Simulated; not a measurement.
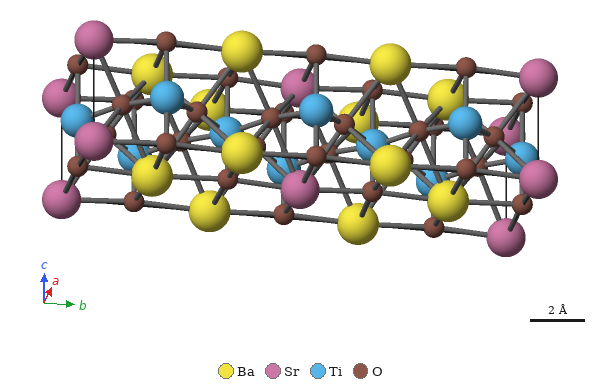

Figure 1. The structure as given in the input (ball-and-stick view of the cell 2 times as large as that of the calculation, set on its symmetry axes, seen at an oblique angle).

Single-point calculation, with input and output: Ba2SrTi3O9 (part 1 of 2)

The run: single-point calculation of Ba2SrTi3O9 (Cmm2, 15 atoms in the cell). Method and program: DFT r2SCAN, scalar-relativistic, plane waves, PAW, spin-polarised.

The structure derives from a Materials Project entry. Figures and captions count atoms from 1; the log counts them from 0 in places.

## Input file
```yaml
crystal:
  lattice:
    - [2.822207, -8.454763, 0.0]
    - [2.822207, 8.454763, 0.0]
    - [0.0, 0.0, 4.098036]
  atoms:
    - { symbol: Ba, position: [0.666987, 0.333013, 0.994982] }
    - { symbol: Ba, position: [0.333013, 0.666987, 0.994982] }
    - { symbol: Sr, position: [0.0, 0.0, 0.004825] }
    - { symbol: Ti, position: [0.164669, 0.835331, 0.513741], spin: 1.0 }
    - { symbol: Ti, position: [0.835331, 0.164669, 0.513741], spin: 1.0 }
    - { symbol: Ti, position: [0.5, 0.5, 0.51426], spin: 1.0 }
    - { symbol: O, position: [0.1626, 0.8374, 0.964477] }
    - { symbol: O, position: [0.8374, 0.1626, 0.964477] }
    - { symbol: O, position: [0.5, 0.5, 0.964395] }
    - { symbol: O, position: [0.32877, 0.165287, 0.472961] }
    - { symbol: O, position: [0.0, 0.5, 0.478137] }
    - { symbol: O, position: [0.67123, 0.834713, 0.472961] }
    - { symbol: O, position: [0.834713, 0.67123, 0.472961] }
    - { symbol: O, position: [0.5, 0.0, 0.478137] }
    - { symbol: O, position: [0.165287, 0.32877, 0.472961] }
basis:
  ecutwfc: 500
kpoints:
  mp_grid: { grid: [4, 4, 4] }
hamiltonian:
  xc: r2scan
scf:
  occupations: { method: gaussian, width: 0.1 }
  lower_state_search: "off"
output:
  forces: true
  stress: true
  eigenvalues: true
  populations: true
magnetization:
  spin_polarized: true
```

Machine: 4 threads of Intel Xeon @ 2.50GHz (Skylake/Cascade Lake), 189 GiB of memory available, shared host.

Launched with:
```bash
dft run input.yaml --threads 4 --pin off --max-ram 10240MiB --backend cpu --events-out ev --progress --plain --runs-dir out
```

## Log
```
Engine: dft, x86_64-unknown-linux-gnu
Pseudopotentials: kind: paw
Pseudopotential: Ba, paw, valence charge 10, recommended cutoff 500 eV (meta_gga), Ba.paw
Pseudopotential: Sr, paw, valence charge 10, recommended cutoff 500 eV (meta_gga), Sr.paw
Pseudopotential: Ti, paw, valence charge 12, recommended cutoff 500 eV (meta_gga), Ti.paw
Pseudopotential: O, paw, valence charge 6, recommended cutoff 500 eV (meta_gga), O.paw
Functional definition: r2SCAN
  parameter k0 = 0.174
  parameter k1 = 0.065
  parameter a1 = 4.9479
  exchange = r2scan_x(k0 = k0, k1 = k1, a1 = a1)
  correlation = r2scan_c
Crystal: 15 atoms, lattice volume = 195.567 Å³
Basis set: ecut = 500 eV, 4963 PW (Γ), exchange–correlation on 288×288×120 points (64 copies of the dense FFT grid, shifted against one another)
Bands: 77, of which v1, the nominal top of the filled ones, is band 60 counted from 1 (59 counted from 0)
Symmetry: 4 space group operations
Space group: Cmm2 (ITA 35), of the structure as read, at distance tolerance 5.8e-5 Å
Magnetic group: BNS 35.165 (UNI 263), of the structure as read, at distance tolerance 5.8e-5 Å
k-points: 21 of 64 (time reversal used)
Non-local potential: Ba, projectors of the file, l = 0: 3, l = 1: 2, l = 2: 2, l = 3: 2
Non-local potential: Sr, projectors of the file, l = 0: 3, l = 1: 2, l = 2: 2
Non-local potential: Ti, projectors of the file, l = 0: 3, l = 1: 2, l = 2: 3, l = 3: 1
Non-local potential: O, projectors of the file, l = 0: 2, l = 1: 2, l = 2: 1
PAW form: soft (Blöchl's): semilocal exchange-correlation on the pseudo side does not see the compensation charge
PAW frozen core: Ba, regenerated for the run's functional (the file was generated under x = pbe(κ = 0.804, μ = 0.2195149727645171), c = pbe(β = 0.06672455060314922))
PAW frozen core: Sr, regenerated for the run's functional (the file was generated under x = pbe(κ = 0.804, μ = 0.2195149727645171), c = pbe(β = 0.06672455060314922))
PAW frozen core: Ti, regenerated for the run's functional (the file was generated under x = pbe(κ = 0.804, μ = 0.2195149727645171), c = pbe(β = 0.06672455060314922))
PAW frozen core: O, regenerated for the run's functional (the file was generated under x = pbe(κ = 0.804, μ = 0.2195149727645171), c = pbe(β = 0.06672455060314922))
PAW one-centre angular grid: Ba, 302 points (default); XC on 160 Gauss nodes
PAW one-centre angular grid: Sr, 302 points (default); XC on 160 Gauss nodes
PAW one-centre angular grid: Ti, 590 points (default); XC on 160 Gauss nodes
PAW one-centre angular grid: O, 302 points (default); XC on 160 Gauss nodes
Initial density: superposition of atomic densities (chi_scale 0.1, normalization cell, long waves kept (reshape's long-wave potential 0.08 eV rms))
Starting moments: Σ|m| = 3 μB on 3 of 15 sites
Initial wavefunctions: pseudopotential atomic-orbital guess
Functional: x = r2scan, c = r2scan; τ floored in thin density (d = 2e-4 eV/Å³)
SCF iter   1: F=-28139.088618 eV  HF=-28141.213511 eV  |F-HF|=2.12e0  |Δ(HF+E_count)|=         —  Δρ=5.04e-2 (↑5.04e-2 ↓2.86e-2)  dr2=6.77e0  dr2_τ=2.43e-1  dr2_m=1.70e0  M=0.000 μB ∫|m|=0.751 μB  β_m=0.30  ethr=3.10e-3  ⟨swp⟩=8.8  Hψ=15962  notcnv=0
preconditioner: auto → Resta (q_TF=auto, 2.515 Å⁻¹)  ε∞=4.8  [insulator: Δε(μ)=2.382 eV  Ē_g=12.962 eV  σ=0.100 eV  W_gap=1.00  n_scr=50 (ndim 8)  ℏωp=25.2 eV  f_vac=0.000  D(μ)=0.00/eV (n_scr^D=0)  ε∞_Penn≈4.8]
spin=Collinear: Resta preconditioning applied to the charge; magnetization (m = ρ↑ − ρ↓) channel mixes plain (no charge-response kernel on spin).
SCF iter   2: F=-28141.143421 eV  HF=-28141.863102 eV  |F-HF|=7.20e-1  |Δ(HF+E_count)|=   6.50e-1  Δρ=3.29e-2 (↑3.29e-2 ↓2.37e-2)  dr2=2.84e0  dr2_τ=4.20e-2  dr2_m=8.53e-1  M=0.000 μB ∫|m|=0.732 μB  β_m=0.30  ethr=3.10e-3  ⟨swp⟩=3.2  Hψ=5452  notcnv=0  defer=359  κ⁻¹=1.0e0(r=1)
SCF iter   3: F=-28141.988722 eV  HF=-28141.991471 eV  |F-HF|=2.75e-3  |Δ(HF+E_count)|=   1.28e-1  Δρ=2.05e-2 (↑1.51e-2 ↓2.05e-2)  dr2=5.32e-1  dr2_τ=2.27e-2  dr2_m=4.30e-1  M=0.000 μB ∫|m|=0.679 μB  β_m=0.30  ethr=2.37e-3  ⟨swp⟩=3.0  Hψ=4811  notcnv=0  defer=359  κ⁻¹=1.0e-2(r=2)
SCF iter   4: F=-28141.844808 eV  HF=-28142.172146 eV  |F-HF|=3.27e-1  |Δ(HF+E_count)|=   1.81e-1  Δρ=1.74e-2 (↑1.74e-2 ↓1.03e-2)  dr2=4.93e-1  dr2_τ=1.55e-2  dr2_m=2.58e-1  M=0.000 μB ∫|m|=0.491 μB  β_m=0.30  ethr=4.43e-4  ⟨swp⟩=2.7  Hψ=6500  notcnv=0  defer=352  κ⁻¹=1.3e-3(r=3)
SCF iter   5: F=-28142.141452 eV  HF=-28142.144096 eV  |F-HF|=2.64e-3  |Δ(HF+E_count)|=   2.80e-2  Δρ=1.04e-2 (↑1.04e-2 ↓8.49e-3)  dr2=9.15e-2  dr2_τ=4.01e-3  dr2_m=1.39e-1  M=0.000 μB ∫|m|=0.422 μB  β_m=0.30  ethr=4.11e-4  ⟨swp⟩=2.0  Hψ=4454  notcnv=0  defer=356  κ⁻¹=8.6e-4(r=4)
SCF iter   6: F=-28142.195807 eV  HF=-28142.163502 eV  |F-HF|=3.23e-2  |Δ(HF+E_count)|=   1.94e-2  Δρ=6.82e-3 (↑6.82e-3 ↓6.49e-3)  dr2=2.93e-3  dr2_τ=1.82e-3  dr2_m=7.82e-2  M=0.000 μB ∫|m|=0.352 μB  β_m=0.30  ethr=7.63e-5  ⟨swp⟩=2.0  Hψ=4463  notcnv=0  defer=356  κ⁻¹=3.0e-5(r=5)
SCF iter   7: F=-28142.199697 eV  HF=-28142.181469 eV  |F-HF|=1.82e-2  |Δ(HF+E_count)|=   1.80e-2  Δρ=5.13e-3 (↑5.13e-3 ↓4.91e-3)  dr2=4.45e-4  dr2_τ=8.00e-4  dr2_m=4.50e-2  M=0.000 μB ∫|m|=0.290 μB  β_m=0.30  ethr=2.44e-6  ⟨swp⟩=2.0  Hψ=5269  notcnv=0  defer=356
Mixer restart at iter 7: flushing history
spin-set hold released at iteration 7 (site moments contracting): the magnetisation degrees of freedom join the quasi-Newton model from the next iteration; the mixer history was flushed
SCF iter   8: F=-28142.201825 eV  HF=-28142.191052 eV  |F-HF|=1.08e-2  |Δ(HF+E_count)|=   9.58e-3  Δρ=3.88e-3 (↑3.88e-3 ↓3.78e-3)  dr2=2.26e-4  dr2_τ=4.58e-4  dr2_m=2.62e-2  M=0.000 μB ∫|m|=0.241 μB  β_m=0.30  ethr=3.71e-7  ⟨swp⟩=2.0  Hψ=5501  notcnv=0  defer=356  κ⁻¹=1.0e0(r=1)
SCF iter   9: F=-28142.205430 eV  HF=-28142.204997 eV  |F-HF|=4.33e-4  |Δ(HF+E_count)|=   1.39e-2  Δρ=7.34e-4 (↑7.34e-4 ↓6.82e-4)  dr2=4.17e-5  dr2_τ=1.91e-5  dr2_m=8.86e-4  M=0.000 μB ∫|m|=0.078 μB  β_m=0.30  ethr=1.88e-7  ⟨swp⟩=3.1  Hψ=6352  notcnv=0  defer=356  κ⁻¹=8.0e-4(r=2)
SCF iter  10: F=-28142.205663 eV  HF=-28142.205502 eV  |F-HF|=1.60e-4  |Δ(HF+E_count)|=   5.05e-4  Δρ=4.35e-4 (↑4.35e-4 ↓3.94e-4)  dr2=7.13e-6  dr2_τ=7.43e-6  dr2_m=3.07e-4  M=0.000 μB ∫|m|=0.047 μB  β_m=0.30  ethr=3.48e-8  ⟨swp⟩=3.0  Hψ=5862  notcnv=0  defer=356  κ⁻¹=4.6e-4(r=3)
SCF iter  11: F=-28142.205764 eV  HF=-28142.205753 eV  |F-HF|=1.06e-5  |Δ(HF+E_count)|=   2.51e-4  Δρ=1.46e-4 (↑8.63e-5 ↓1.46e-4)  dr2=7.72e-6  dr2_τ=1.09e-6  dr2_m=2.29e-5  M=0.000 μB ∫|m|=0.014 μB  β_m=0.30  ethr=5.94e-9  ⟨swp⟩=3.0  Hψ=6846  notcnv=0  defer=356  κ⁻¹=4.1e-4(r=4)
SCF iter  12: F=-28142.205776 eV  HF=-28142.205773 eV  |F-HF|=3.18e-6  |Δ(HF+E_count)|=   1.97e-5  Δρ=6.33e-5 (↑2.71e-5 ↓6.33e-5)  dr2=2.57e-6  dr2_τ=1.80e-7  dr2_m=3.25e-6  M=0.000 μB ∫|m|=0.005 μB  β_m=0.30  ethr=5.94e-9  ⟨swp⟩=2.9  Hψ=5239  notcnv=0  defer=356  κ⁻¹=1.2e-4(r=5)
SCF iter  13: F=-28142.205779 eV  HF=-28142.205778 eV  |F-HF|=1.25e-6  |Δ(HF+E_count)|=   4.83e-6  Δρ=1.81e-5 (↑1.79e-5 ↓1.81e-5)  dr2=4.68e-8  dr2_τ=1.89e-8  dr2_m=5.65e-7  M=0.000 μB ∫|m|=0.002 μB  β_m=0.30  ethr=8.33e-11  ⟨swp⟩=13.6  Hψ=21295  notcnv=0  κ⁻¹=9.9e-6(r=6)
SCF iter  14: F=-28142.205779 eV  HF=-28142.205779 eV  |F-HF|=3.68e-7  |Δ(HF+E_count)|=   1.10e-6  Δρ=1.11e-5 (↑1.11e-5 ↓9.07e-6)  dr2=3.66e-8  dr2_τ=6.10e-9  dr2_m=1.72e-7  M=0.000 μB ∫|m|=0.001 μB  β_m=0.30  ethr=3.90e-11  ⟨swp⟩=4.6  Hψ=10904  notcnv=0  κ⁻¹=2.0e-6(r=7)
iter 15 did not close the SCF: its close was put off for a magnetic moment that had not settled (scf_convergence_deferred on its scf_iter line)
SCF iter  15: F=-28142.205779 eV  HF=-28142.205779 eV  |F-HF|=1.16e-8  |Δ(HF+E_count)|=   4.56e-7  Δρ=2.25e-6 (↑2.25e-6 ↓2.15e-6)  dr2=4.07e-9  dr2_τ=4.40e-10  dr2_m=7.60e-9  M=0.000 μB ∫|m|=0.000 μB  β_m=0.30  ethr=3.05e-11  ⟨swp⟩=4.6  Hψ=11020  notcnv=0  κ⁻¹=2.0e-7(r=8)
iter 16 did not close the SCF: its close was put off for a magnetic moment that had not settled (scf_convergence_deferred on its scf_iter line)
SCF iter  16: F=-28142.205779 eV  HF=-28142.205779 eV  |F-HF|=4.10e-9  |Δ(HF+E_count)|=   1.21e-8  Δρ=1.29e-6 (↑1.19e-6 ↓1.29e-6)  dr2=7.34e-10  dr2_τ=9.60e-11  dr2_m=2.59e-9  M=0.000 μB ∫|m|=0.000 μB  β_m=0.30  ethr=3.40e-12  ⟨swp⟩=1.0  Hψ=8616  notcnv=0  κ⁻¹=1.5e-8(r=8)
iter 17 did not close the SCF: its close was put off for a magnetic moment that had not settled (scf_convergence_deferred on its scf_iter line)
SCF iter  17: F=-28142.205779 eV  HF=-28142.205779 eV  |F-HF|=2.04e-10  |Δ(HF+E_count)|=   5.04e-9  Δρ=3.54e-7 (↑3.25e-7 ↓3.54e-7)  dr2=1.10e-10  dr2_τ=8.20e-12  dr2_m=1.82e-10  M=0.000 μB ∫|m|=0.000 μB  β_m=0.30  ethr=1.00e-12  ⟨swp⟩=1.0  Hψ=8966  notcnv=0  κ⁻¹=5.9e-7(r=8)
SCF iter  18: F=-28142.205779 eV  HF=-28142.205779 eV  |F-HF|=3.64e-11  |Δ(HF+E_count)|=  2.84e-10  Δρ=1.24e-7 (↑1.19e-7 ↓1.24e-7)  dr2=1.76e-11  dr2_τ=8.27e-13  dr2_m=2.26e-11  M=0.000 μB ∫|m|=0.000 μB  ethr=1.00e-12  ⟨swp⟩=1.0  Hψ=7369  notcnv=0
WARN: the starting moments were not kept: the SCF closed with an absolute magnetisation of 9.1e-6 μB, where they sum to 3 μB in size (3 sites). That is at most 0.1 of that sum. Measured as dr2_m measures the in/out step, that magnetisation stands 8.2e-12 eV from none, at or under the dr2_threshold of 1.0e-7 eV: it is no larger than a step whose dr2_m would equal this threshold. The system may hold no moment; this SCF shows only that its start led to no more than that. To try another start: raise the starting moments (crystal.atoms[].spin, magnetization.per_species, magnetization.initial_magnetization, or on a non-collinear deck that types none of these the spinor_matrix: blocks that start its atoms; where the total moment is fixed, keep their sum and leave initial_magnetization as it is; typed ones take the place of any that the run laid by itself, positive ones on a crystal's lanthanoids without a Hubbard term where scf.initial_density.shell_occupations: [] is typed) or, if the notice of its spin-set hold's release reads "site moments contracting" or "site moments show no strong build", lengthen the hold (scf.mixing.spin_hold: { on: { confirm: 4 } }). Each may lead to a state that holds a moment. A second SCF, from the converged charge density, with the starting moments and any scf.initial_density.shell_occupations laid on it anew, would have followed, and was not run: the deck does not ask for one (magnetization.retry_lost_moments is false, the default). To let it run, set magnetization.retry_lost_moments: true and run the deck again, where that key's refused combinations let it; where memory then withholds it, that run's warning says so.
SCF 1 converged in 18 iterations: F = -28142.205779 eV  dr2 = 1.76e-11
  greatest PAW one-centre occupation: 0.999 electrons in one spin orbital (limit 2), on the Ti atom at site 5 (counted from 0), in its partial waves of l = 0
```

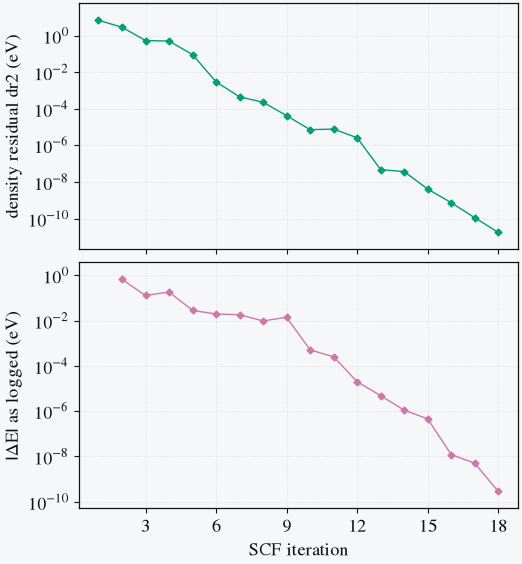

Figure 2. Convergence of the self-consistent field: density residual dr2 and size of the energy change against the SCF iteration. The residual falls almost steadily, with no more than small rises.

```
this state was not tested for a lower state beside it, because the mixer in use, unlike msr1, does not test its closes by its own steps (another_mixer; see scf.mixing.algorithm and scf.lower_state_search)
SCF converged after 18 iterations
Magnetization: 0.0000 μB (60.0000 up, 60.0000 down)
Absolute magnetization: 0.0000 μB (∫|ρ↑−ρ↓|, with the PAW one-centre terms)
Spin contamination: 0.0000 ħ² per cell (⟨S²⟩ above its minimum at these occupations)
```

Time and hardware: the r2SCAN single point behind this (15 atoms in its input) needed 2.5 min (wall time) on 4 threads of Intel Xeon at 2.5 GHz (Skylake/Cascade Lake). The machine was shared, so the time is rough. The program was a development build.
